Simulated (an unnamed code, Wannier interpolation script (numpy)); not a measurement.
**LaAs: Hall response under strain**

Aim: follow the Hall conductivities of LaAs as the cell is strained.

Program: the unnamed code. Level of theory: PBE, plane waves, spinors with spin–orbit coupling; Wannier interpolation. Results are calculated unless marked as measured.

### 1. The structure

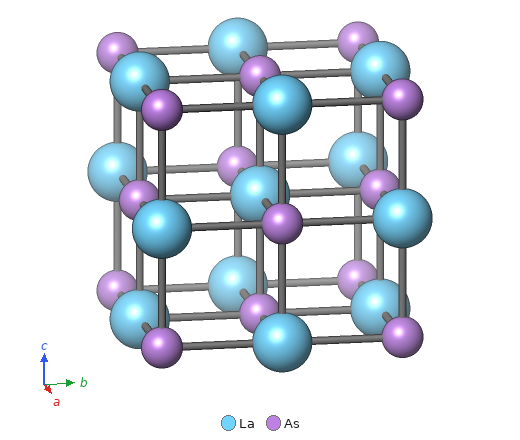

The starting structure, seen slightly off an axis (lanthanum blue, arsenic purple). This picture shows the conventional cell, with its axes. Some periodic images of atoms are drawn too.

The cell is taken from the Crystallography Open Database. 

### 2. The state with spin–orbit coupling, the unnamed code

Without spin–orbit coupling the spin Hall conductivity of a non-magnetic crystal vanishes, so the run uses two-component states. It also sets the energy scale for the windows of the Wannier step. A path through the zone is solved too, as a test for the model.

The input, input.yaml:

```yaml
crystal:
  lattice:
    - [0.0, 3.0755, 3.0755]
    - [3.0755, 0.0, 3.0755]
    - [3.0755, 3.0755, 0.0]
  atoms:
    - { symbol: La, position: [0.5, 0.5, 0.5] }
    - { symbol: As, position: [0.0, 0.0, 0.0] }
kpoints:
  mp_grid: { grid: [6, 6, 6] }
  band_path:
    path:
      - [0.0, 0.0, 0.0]
      - [0.5, 0.0, 0.5]
      - [0.625, 0.25, 0.625]
      - [0.375, 0.375, 0.75]
      - [0.0, 0.0, 0.0]
      - [0.5, 0.5, 0.5]
    npoints: 15
scf:
  occupations: { method: fermi_dirac, width: 0.05 }
  n_extra_bands: 34
  max_iter: 120
hamiltonian:
  xc: pbe
magnetization:
  noncollinear: true
  spin_orbit: true
output:
  write_bands: true
  eigenvalues: true
checkpoint:
  write: ck
```

On the command line:

```console
dft run input.yaml --threads 2 --pin off --max-ram 5120MiB --backend cpu --events-out ev --progress --plain --runs-dir out
```

Numbers of over 12 decimals in the logs are rounded to 6 here.

What it wrote:

```text
scf.n_extra_bands = 34 over 26 filled bands (N_el = 26.0): the run solves 60 bands
Engine: dft, aarch64-unknown-linux-gnu
Pseudopotentials: kind: paw_fr
Pseudopotential: La, paw_fr, valence charge 11, recommended cutoff 420 eV (normal), La.paw#standard-fr
Pseudopotential: As, paw_fr, valence charge 15, recommended cutoff 420 eV (normal), As.paw#standard-fr
Functional definition: PBE
[...]
k-point 0: bands = [... 22 lower, 10.1646, 10.1646, 10.1646, 10.1646, 11.5985, 11.5985, 11.5985, 11.5985, ... 30 higher]
  k-point 1: bands = [... 22 lower, 9.3435, 9.3435, 9.4594, 9.4594, 11.6277, 11.6277, 11.9205, 11.9205, ... 30 higher]
  k-point 2: bands = [... 22 lower, 8.5205, 8.5205, 8.6209, 8.6209, 11.9167, 11.9167, 12.3392, 12.3392, ... 30 higher]
  k-point 15: bands = [... 22 lower, 8.7852, 8.7852, 9.0040, 9.0040, 11.3233, 11.3233, 12.3842, 12.3842, ... 30 higher]
[key lines of the parts left out:]
SCF converged after 8 iterations
Magnetization: |M| = 0.0000 μB,  M = (+0.0000, +0.0000, +0.0000) μB
Free energy (F): -11114.799144 eV
Fermi energy:    9.998593 eV
```

It took 22 s on 2 threads of Arm Neoverse V1, shared host; peak memory 0.7 GiB.

Numbers from this step:

```
Fermi energy : 9.999 eV
```

The run, held to time reversal, converged; its Fermi energy lies at 10.00 eV on this program's zero.

### 3. Overlaps and projections

Hall sums need up to millions of k-points, far too many to solve directly. Wannier functions carry the Hamiltonian from a coarse mesh to any point. States in the frozen window are kept exactly on the mesh, and the wide outer window gives the s and p orbitals states to project on.

Trial orbitals: La 6s, La 6p, La 5d, La 4f, As 4s and As 4p (40 spinor functions). The windows are counted from the Fermi energy of the run before: outer to 26.3 eV above it, frozen to 3.0 eV.

input.yaml, the sections that differ from step 2:

```yaml
kpoints:
  mp_grid: { grid: [6, 6, 6] }
checkpoint:
  read: ck
output:
  wannier:
    kmesh: [4, 4, 4]
    projections:
      - { species: La, l: s, shell: 6 }
      - { species: La, l: p, shell: 6 }
      - { species: La, l: d, shell: 5 }
      - { species: La, l: f, shell: 4 }
      - { species: As, l: s, shell: 4 }
      - { species: As, l: p, shell: 4 }
    seedname: w
    disentanglement: { window: [-0.05, 36.3], frozen_window: [-0.05, 13.0] }
# crystal, scf, hamiltonian, magnetization: as in step 2
```

What it wrote:

```text
La: projections on atomic orbitals take those of the free atom [Kr 4d10] 4f0 5s2 5p6 5d1 6s2, of charge +0.00 (hamiltonian.pseudopotentials.projection_atoms); the dataset's partial waves leave at most 8.5e-6 of an orbital's norm unspanned inside its sphere
[...]
k-point 0: bands = [... 22 lower, 10.1646, 10.1646, 10.1646, 10.1646, 11.5986, 11.5986, 11.5986, 11.5986, ... 30 higher]
  k-point 1: bands = [... 22 lower, 9.3435, 9.3435, 9.4593, 9.4593, 11.6277, 11.6277, 11.9206, 11.9206, ... 30 higher]
  k-point 2: bands = [... 22 lower, 8.5204, 8.5204, 8.6208, 8.6208, 11.9168, 11.9168, 12.3393, 12.3393, ... 30 higher]
  k-point 15: bands = [... 22 lower, 8.7852, 8.7852, 9.0040, 9.0040, 11.3233, 11.3233, 12.3843, 12.3843, ... 30 higher]
[key lines of the parts left out:]
SCF converged after 2 iterations
Magnetization: |M| = 0.0000 μB,  M = (+0.0000, +0.0000, +0.0000) μB
Free energy (F): -11114.799144 eV
Fermi energy:    9.998558 eV
```

It took 23 s on 2 threads; peak memory 0.82 GiB; 42 s of CPU time.

The run wrote the overlaps, projections and energies for the next step.

### 4. Interpolation on dense meshes

The spin Berry curvature peaks sharply where spin–orbit coupling splits states near the Fermi energy, so the sum is repeated on finer meshes, and a temperature smooths the occupation step.

A script picks the subspace from the projections, lowers the spread by a short descent, and takes spin and orbital operators from the orthonormalised projections. Pairs of states closer than 0.02 eV are damped in the spin and orbital sums (the key broadening serves the optics alone). Meshes are rounded to multiples of the Wannier mesh, and the results are averaged over the point group, which imposes its zeros and equalities. The tops of the windows are set anew from the energies on the Wannier mesh. 

The input, berry.in:

```
seed = w
model = projections
fermi_energy = 9.99859
temperature = 300
threads = 2
electrons = 8
meshes = 20 20 20  40 40 40  60 60 60
reduce_mesh = true
outer_window = -0.05 35.46
frozen_window = -0.05 13.00
subspace_iterations = 15
spread_steps = 150
start = atomic
broadening = 0.1
bands_file = bands.tsv
path = 0 0 0  0.5 0 0.5  0.625 0.25 0.625  0.375 0.375 0.75  0 0 0  0.5 0.5 0.5
check_window = 1.5
```

On the command line:

```console
python berry.py berry.in
```

What it wrote:

```text
Wannier interpolation of Berry-phase quantities

 bands 92, functions 40, k-points 64 (4 4 4), neighbours 8
 states in the outer window: 60 to 72; frozen: 20 to 26
 subspace: Omega_I = 42.5672 A^2 after 15 iterations; least singular value of the projections 7.68e-02; spread descent 23 steps; share on the trial orbitals 0.9895
 total spread 71.8159 A^2
   n      centre (A)                     spread (A^2)
   1    3.0755    3.0755    3.0755     3.3762
   2    3.0755    3.0755    3.0755     3.3762
   3    3.0755    3.0755    3.0755     3.8540
   4    3.0755    3.0755    3.0755     3.8540
   5    3.0755    3.0755    3.0755     3.8540
   6    3.0755    3.0755    3.0755     3.8540
[...]
sums are averaged over 96 operations of the point group (48 with time reversal)
 Fermi level of the model for 8 electrons at 300 K: 10.0431 eV (+44 meV from the typed one)

 bands on the path within 1.5 eV of the Fermi level: miss against the run's own, r.m.s. 18.7 meV, largest 83 meV (812 levels)
 model ready after 11 s

 anomalous Hall conductivity at the Fermi level (S/cm)
   mesh            T = 0: yz          zx          xy    |  T: yz          zx          xy       seconds   points summed
   20   20   20          0.0         0.0         0.0  |         0.0         0.0         0.0      15.3      8000
   40   40   40          0.0         0.0         0.0  |         0.0         0.0         0.0       5.9      3008
   60   60   60          0.0         0.0         0.0  |         0.0         0.0         0.0      14.6      7680
 mesh 20 20 20: spin Hall z:xy x:yz y:zx     -61.6     -61.6     -61.6; orbital    -261.8    -261.8    -261.8; Nernst   0.000   0.000   0.000
 mesh 40 40 40: spin Hall z:xy x:yz y:zx     -45.6     -45.6     -45.6; orbital    -267.6    -267.6    -267.6; Nernst   0.000   0.000   0.000
 mesh 60 60 60: spin Hall z:xy x:yz y:zx     -54.0     -54.0     -54.0; orbital    -266.6    -266.6    -266.6; Nernst   0.000   0.000   0.000
 largest part removed by the averaging on the shifted mesh 20 20 20 (noise of model and mesh): ahc 0, shc 0, ohc 6

 at the Fermi level, T = 300 K: states below 8.000, density of states 0.174 /eV a cell
[...]
plasma energies xx yy zz (eV):    1.093    1.093    1.093
[...]
spin Hall conductivity ((hbar/e) S/cm); rows current, columns field
   x         0.0        0.0        0.0
             0.0        0.0      -54.0
             0.0       54.0        0.0
   y         0.0        0.0       54.0
             0.0        0.0        0.0
           -54.0        0.0        0.0
   z         0.0      -54.0        0.0
            54.0        0.0        0.0
             0.0        0.0        0.0
 orbital (atom-centred) Hall conductivity ((hbar/e) S/cm); rows current, columns field
   x         0.0        0.0        0.0
             0.0        0.0     -266.6
             0.0      266.6        0.0
   y         0.0        0.0      266.6
             0.0        0.0        0.0
          -266.6        0.0        0.0
   z         0.0     -266.6        0.0
           266.6        0.0        0.0
             0.0        0.0        0.0
[...]
done after 47 s
```

Elapsed: 47 s, on 2 threads; peak memory 0.43 GiB.

Counting electrons on the dense mesh moves the Fermi energy by +44 meV from the typed one; the mesh and smearing of the self-consistent run and the miss of the model all enter. All sums of the script use the moved value.

The model follows the run's bands within 1.5 eV of the Fermi energy to 19 meV r.m.s. and 83 meV at worst, inside the 50 and 400 meV that were set as limits.

On the meshes from coarse to fine the spin Hall component z:xy at 300 K reads -62, -46 and -54 (hbar/e) S/cm. The last step changes it by about 16 %, so the sum is not converged.

T = 300 K, mesh [60, 60, 60]. Spin Hall conductivity, z:xy = x:yz = y:zx against shift of the Fermi energy, zero at the neutral filling:

```tsv
shift of the Fermi energy (eV)	spin Hall conductivity, z:xy = x:yz = y:zx ((hbar/e) S/cm)
-1.50	128
-1.25	520
-1.00	302
-0.75	336
-0.50	139
-0.25	-24.9
0.00	-54.0
0.25	-50.7
0.50	-38.9
0.75	-35.5
1.00	-37.6
1.25	-46.8
1.50	-77.1
```

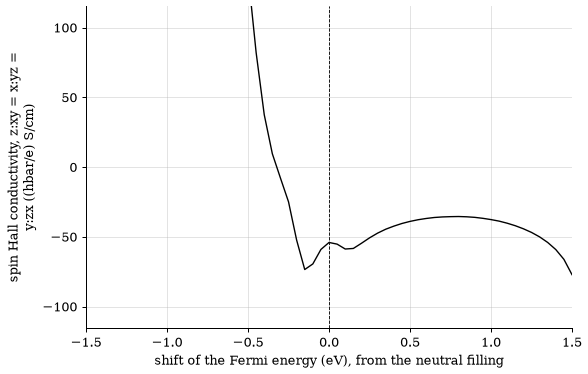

Spin Hall conductivity, z:xy = x:yz = y:zx against shift of the Fermi energy.

### 5. SCF on spinors, the unnamed code

The cell is changed (volume strain +0.030, counted from the unstrained cell), and the chain is run anew.

The cell differs from the one that the last finished run ended in (a 4.349 → 4.392 Å, b 4.349 → 4.392 Å, c 4.349 → 4.392 Å).

input.yaml, the sections that differ from step 3:

```yaml
crystal:
  lattice:
    - [0.0, 3.10595248, 3.10595248]
    - [3.10595248, 0.0, 3.10595248]
    - [3.10595248, 3.10595248, 0.0]
  atoms:
    - { symbol: La, position: [0.5, 0.5, 0.5] }
    - { symbol: As, position: [0.0, 0.0, 0.0] }
kpoints:
  mp_grid: { grid: [6, 6, 6] }
  band_path:
    path:
      - [0.0, 0.0, 0.0]
      - [0.5, 0.0, 0.5]
      - [0.625, 0.25, 0.625]
      - [0.375, 0.375, 0.75]
      - [0.0, 0.0, 0.0]
      - [0.5, 0.5, 0.5]
    npoints: 15
output:
  write_bands: true
  eigenvalues: true
checkpoint:
  write: ck
# scf, hamiltonian, magnetization: as in step 3
```

On the command line:

```console
dft run input.yaml --threads 2 --pin off --max-ram 5120MiB --backend cpu --events-out ev --progress --plain --runs-dir out
```

What it wrote:

```text
[...]
Crystal: 2 atoms, lattice volume = 59.926 Å³
Basis set: ecut = 420 eV, 1211 PW (Γ)
Bands: 60, of which v1, the nominal top of the filled ones, is band 26 counted from 1 (25 counted from 0)
Symmetry: 48 space group operations + 48 with time reversal
[...]
k-points: 16 of 216
Projection manifold: j_resolved (fully-relativistic pseudo-atomic orbitals)
[...]
k-point 0: bands = [... 22 lower, 9.7863, 9.7863, 9.7863, 9.7863, 11.2275, 11.2275, 11.2275, 11.2275, ... 30 higher]
  k-point 1: bands = [... 22 lower, 8.9958, 8.9958, 9.1108, 9.1108, 11.2404, 11.2404, 11.5258, 11.5258, ... 30 higher]
  k-point 2: bands = [... 22 lower, 8.2012, 8.2012, 8.3007, 8.3007, 11.5010, 11.5010, 11.8826, 11.8826, ... 30 higher]
  k-point 15: bands = [... 22 lower, 8.3988, 8.3988, 8.6375, 8.6375, 10.9414, 10.9414, 11.9183, 11.9183, ... 30 higher]
[key lines of the parts left out:]
SCF converged after 8 iterations
Magnetization: |M| = 0.0000 μB,  M = (+0.0000, +0.0000, +0.0000) μB
Free energy (F): -11114.803872 eV
Fermi energy:    9.634434 eV
```

Elapsed: 23 s, on 2 threads; peak memory 0.72 GiB.

Read from the output:

| Item | Value |
| --- | --- |
| Fermi energy | 9.634 eV |

The run, held to time reversal, converged; its Fermi energy lies at 9.63 eV on this program's zero.

### 6. Wannier functions

The Wannier step is made anew for this run.

Trial orbitals: La 6s, La 6p, La 5d, La 4f, As 4s and As 4p (40 spinor functions). The windows are counted from the Fermi energy of the run before: outer to 25.8 eV above it, frozen to 3.0 eV.

input.yaml, the sections that differ from step 5:

```yaml
kpoints:
  mp_grid: { grid: [6, 6, 6] }
checkpoint:
  read: ck
output:
  wannier:
    kmesh: [4, 4, 4]
    projections:
      - { species: La, l: s, shell: 6 }
      - { species: La, l: p, shell: 6 }
      - { species: La, l: d, shell: 5 }
      - { species: La, l: f, shell: 4 }
      - { species: As, l: s, shell: 4 }
      - { species: As, l: p, shell: 4 }
    seedname: w
    disentanglement:
      window: [-0.35, 35.42]
      frozen_window: [-0.35, 12.63]
      conv_tol: 1.0e-07
      mix: 1.0
    minimise: true
    conv_tol: 1.0e-05
    max_iter: 1500
    write_tb: true
# crystal, scf, hamiltonian, magnetization: as in step 5
```

What it wrote:

```text
[...]
Crystal: 2 atoms, lattice volume = 59.926 Å³
Basis set: ecut = 420 eV, 1211 PW (Γ)
Bands: 60, of which v1, the nominal top of the filled ones, is band 26 counted from 1 (25 counted from 0)
Symmetry: 48 space group operations + 48 with time reversal
[...]
k-points: 16 of 216
Projection manifold: j_resolved (fully-relativistic pseudo-atomic orbitals)
[...]
WARN: <dir> 472 periodic images of 472 elements of H(R) lie 4.88e-4 to 1.95e-3 Å beyond their element's nearest image, near the 9.77e-4 Å window within which an element is shared among its images; whether they share it moves the interpolated H(k) by 4.5e-2 eV (Frobenius norm, root mean square over the Brillouin zone); at the model's own mesh points H(k) does not change
[key lines of the parts left out:]
SCF converged after 2 iterations
Magnetization: |M| = 0.0000 μB,  M = (+0.0000, +0.0000, +0.0000) μB
Free energy (F): -11114.803872 eV
Fermi energy:    9.634401 eV
```

The job ended after 34 s (2 threads; peak memory 0.82 GiB; 62 s of CPU time).

This step gave:

| Quantity | Value |
| --- | --- |
| gauge-invariant spread | 41.89 Å² |
| total spread | 51.68 Å² |
| line searches of the spread | 62 |
| subspace iterations | 50 |
| mean miss of frozen states between mesh points | 0.004055 eV |

### 7. Interpolation on dense meshes

The script again builds its own model from the overlaps and sums it.

The input, berry.in:

```
seed = w
model = projections
fermi_energy = 9.63443
temperature = 300
threads = 2
electrons = 8
meshes = 20 20 20  40 40 40  60 60 60
reduce_mesh = true
outer_window = -0.35 34.59
frozen_window = -0.35 12.63
subspace_iterations = 15
spread_steps = 150
start = atomic
l_leaves_out = 2  # p shells of the metals
broadening = 0.1
bands_file = bands.tsv
path = 0 0 0  0.5 0 0.5  0.625 0.25 0.625  0.375 0.375 0.75  0 0 0  0.5 0.5 0.5
check_window = 1.5
```

On the command line:

```console
python berry.py berry.in
```

What it wrote:

```text
Wannier interpolation of Berry-phase quantities

 bands 92, functions 40, k-points 64 (4 4 4), neighbours 8
 states in the outer window: 60 to 72; frozen: 20 to 26
 subspace: Omega_I = 42.7996 A^2 after 15 iterations; least singular value of the projections 8.20e-02; spread descent 23 steps; share on the trial orbitals 0.9899
 total spread 72.3273 A^2
   n      centre (A)                     spread (A^2)
   1    3.1060    3.1060    3.1060     3.4128
   2    3.1060    3.1060    3.1060     3.4128
   3    3.1060    3.1060    3.1060     3.9053
   4    3.1060    3.1060    3.1060     3.9053
   5    3.1060    3.1060    3.1060     3.9053
   6    3.1060    3.1060    3.1060     3.9053
[...]
sums are averaged over 96 operations of the point group (48 with time reversal)
 Fermi level of the model for 8 electrons at 300 K: 9.6850 eV (+51 meV from the typed one)

 bands on the path within 1.5 eV of the Fermi level: miss against the run's own, r.m.s. 17.8 meV, largest 81 meV (828 levels)
 model ready after 12 s

 anomalous Hall conductivity at the Fermi level (S/cm)
   mesh            T = 0: yz          zx          xy    |  T: yz          zx          xy       seconds   points summed
   20   20   20          0.0         0.0         0.0  |         0.0         0.0         0.0      16.4      8000
   40   40   40          0.0         0.0         0.0  |         0.0         0.0         0.0       6.5      3008
   60   60   60          0.0         0.0         0.0  |         0.0         0.0         0.0      15.8      7680
 mesh 20 20 20: spin Hall z:xy x:yz y:zx     -27.2     -27.2     -27.2; orbital    -290.1    -290.1    -290.1; Nernst   0.000   0.000   0.000
 mesh 40 40 40: spin Hall z:xy x:yz y:zx     -13.2     -13.2     -13.2; orbital    -297.6    -297.6    -297.6; Nernst   0.000   0.000   0.000
 mesh 60 60 60: spin Hall z:xy x:yz y:zx     -20.2     -20.2     -20.2; orbital    -297.5    -297.5    -297.5; Nernst   0.000   0.000   0.000
 largest part removed by the averaging on the shifted mesh 20 20 20 (noise of model and mesh): ahc 0, shc 1, ohc 2

 at the Fermi level, T = 300 K: states below 8.000, density of states 0.153 /eV a cell
[...]
plasma energies xx yy zz (eV):    0.973    0.973    0.973
[...]
spin Hall conductivity ((hbar/e) S/cm); rows current, columns field
   x         0.0        0.0        0.0
             0.0        0.0      -20.2
             0.0       20.2        0.0
   y         0.0        0.0       20.2
             0.0        0.0        0.0
           -20.2        0.0        0.0
   z         0.0      -20.2        0.0
            20.2        0.0        0.0
             0.0        0.0        0.0
 orbital (atom-centred) Hall conductivity ((hbar/e) S/cm); rows current, columns field
   x         0.0        0.0        0.0
             0.0        0.0     -297.5
             0.0      297.5        0.0
   y         0.0        0.0      297.5
             0.0        0.0        0.0
          -297.5        0.0        0.0
   z         0.0     -297.5        0.0
           297.5        0.0        0.0
             0.0        0.0        0.0
[...]
done after 50 s
```

The job ended after 51 s (2 threads; peak memory 0.43 GiB).

Counting electrons on the dense mesh moves the Fermi energy by +51 meV from the typed one; the mesh and smearing of the self-consistent run and the miss of the model all enter. All sums of the script use the moved value.

The model follows the run's bands within 1.5 eV of the Fermi energy to 18 meV r.m.s. and 81 meV at worst, inside the 50 and 400 meV that were set as limits.

On the meshes from coarse to fine the spin Hall component z:xy at 300 K reads -27, -13 and -20 (hbar/e) S/cm. The value is small, and the last step changes it by about 7.

[end of part 1 of 2]

[Logs and program files are shortened in this print: banners, set-up blocks, solver, clock and traceback lines can be left out without a mark of their own.]

[Logs are printed without paths, hosts, clocks, repeated set-up lines and the standing remarks that a program may print on its own settings, such as how far it seeks lower states.]

[Hosts, paths, dates, database ids (printed as entryN), source tags and the programs' standing remarks are cut or masked in the printed files.]

[Where a cell is said to come from a database of computed structures, the database is the Materials Project.]

[Lattice constants of own cells that a recipe calls measured were typed without a cited source.]
